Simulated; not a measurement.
## Magnetic state of hypothetical LuCr2Sn2 from several starts: relaxation

PBEsol; plane-wave spin-polarised DFT, collinear, default PAW files, relaxation of atoms and cell.

It takes space group I4/mmm (No. 139, tetragonal). The conventional cell has a = 4.209 Å, b = 4.209 Å, c = 11.649 Å, α = 90.00°, β = 90.00°, γ = 90.00°. Nearest to Lu lie 8 Sn at 3.28 Å and 8 Cr at 3.59 Å. Nearest to Cr lie 4 Sn at 2.60 Å and 4 Cr at 2.98 Å and 4 Lu at 3.59 Å. Sn has 4 Cr at 2.60 Å and 1 Sn at 2.76 Å and 4 Lu at 3.28 Å nearest. invented: LaFe2Ge2 (I4/mmm) with Cr for Fe, Sn for Ge, Lu for La. Farther neighbours are not listed.

Relaxation path:

| step | energy less that of the first step (eV) | largest force component (eV/Å) | pressure (GPa) | volume (Å³) |
| --- | --- | --- | --- | --- |
| 1 | 0.0000 | 0.0053 | 0.14 | 103.18 |
| 2 | -0.0004 | 0.0479 | -0.01 | 103.36 |
| 3 | -0.0005 | 0.0244 | -0.04 | 103.37 |
| 4 | -0.0006 | 0.0007 | 0.01 | 103.30 |
| 5* | -0.0006 | 0.0008 | 0.01 | 103.30 |

Relaxation steps marked * repeat the geometry before them on a plane-wave basis chosen anew for their cell, so energy and pressure can jump there.

Forces are held to the 16 operations that the run works with; a distortion that breaks them can't arise in this run.

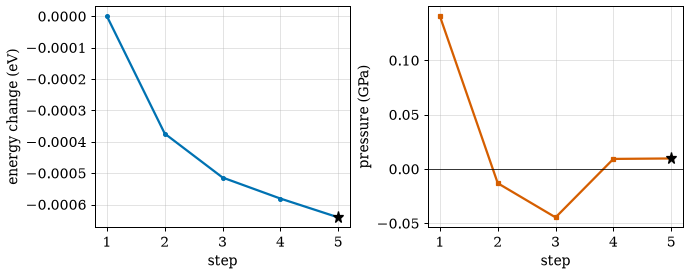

Energy and pressure along the relaxation. Stars mark steps on a basis chosen anew.

| conventional cell, symmetrised | before | after | change |
| --- | --- | --- | --- |
| a (Å) | 4.209 | 4.201 | -0.2 % |
| b (Å) | 4.209 | 4.201 | -0.2 % |
| c (Å) | 11.649 | 11.708 | +0.5 % |
| volume (Å³/atom) | 20.64 | 20.66 | +0.1 % |

The relaxed structure:

```xyz
5
Lattice="-2.1004 2.1004 5.8542 2.1004 -2.1004 5.8542 2.1004 2.1004 -5.8542" Properties=species:S:1:pos:R:3 pbc="T T T"
Lu    0.0000    0.0000    0.0000
Cr    0.0000    2.1004    2.9271
Cr    2.1004    0.0000    2.9271
Sn    0.0000    0.0000    7.2347
Sn    0.0000    0.0000    4.4737
```

Q: Write an input that reproduces this.

The system, level and task follow from the heading and the kind of results. Meshes, cutoffs and thresholds can't be read from the results; these are the ones that the run used.

Input file input.yaml:

```yaml
crystal:
  lattice:
    - [-2.10438585, 2.10438585, 5.82470412]
    - [2.10438585, -2.10438585, 5.82470412]
    - [2.10438585, 2.10438585, -5.82470412]
  atoms:
    - { symbol: Lu, position: [0.0, 0.0, 0.0] }
    - { symbol: Cr, position: [0.75, 0.25, 0.5], spin: 2.5 }
    - { symbol: Cr, position: [0.25, 0.75, 0.5], spin: 2.5 }
    - { symbol: Sn, position: [0.61826421, 0.61826421, 0.0] }
    - { symbol: Sn, position: [0.38173579, 0.38173579, 0.0] }
magnetization:
  spin_polarized: true
kpoints:
  mp_grid: { grid: [12, 12, 12] }
hamiltonian:
  xc: pbesol
scf:
  occupations: { method: fermi_dirac, width: 0.05 }
  lower_state_search: "off"
relax:
  adjacent_minimum: "off"
  f_tol: 0.01
  max_steps: 60
  cell: {}
```

Run with:

```bash
> dft run input.yaml --threads 2 --pin off --max-ram 5120MiB --backend cpu --events-out ev --progress --plain --runs-dir out
```

Wall times in the study that this comes from, which may hold more runs than are used here (PBEsol, spin-polarised, LuCr2Sn2, cutoff 420 eV), all on 2 threads of Arm Neoverse V2, shared host:

| run | atoms | k-mesh | runs | wall time |
| --- | --- | --- | --- | --- |
| cell relaxation | 5 | 10×10×10 | 1 | 3.3 min |
| cell relaxation | 5 | 12×12×12 | 1 | 4.3 min |
| SCF | 5 | 12×12×12 | 2 | 98 s to 2.1 min each |
| SCF | 10 | 6×12×12 | 1 | 2.5 min |
| SCF, exchange couplings and bands, from a saved state | 5 | 12×12×12 | 1 | 16 min |

Each time is that of one step. Some steps read the files of earlier runs, which need not all be listed here.

[Logs and program files are shortened in this print: banners, set-up blocks, solver, clock and traceback lines can be left out without a mark of their own.]

[Logs are printed without paths, hosts, clocks, repeated set-up lines and the standing remarks that a program may print on its own settings, such as how far it seeks lower states.]

[Hosts, paths, dates, database ids (printed as entryN), source tags and the programs' standing remarks are cut or masked in the printed files.]

[Where a cell is said to come from a database of computed structures, the database is the Materials Project.]
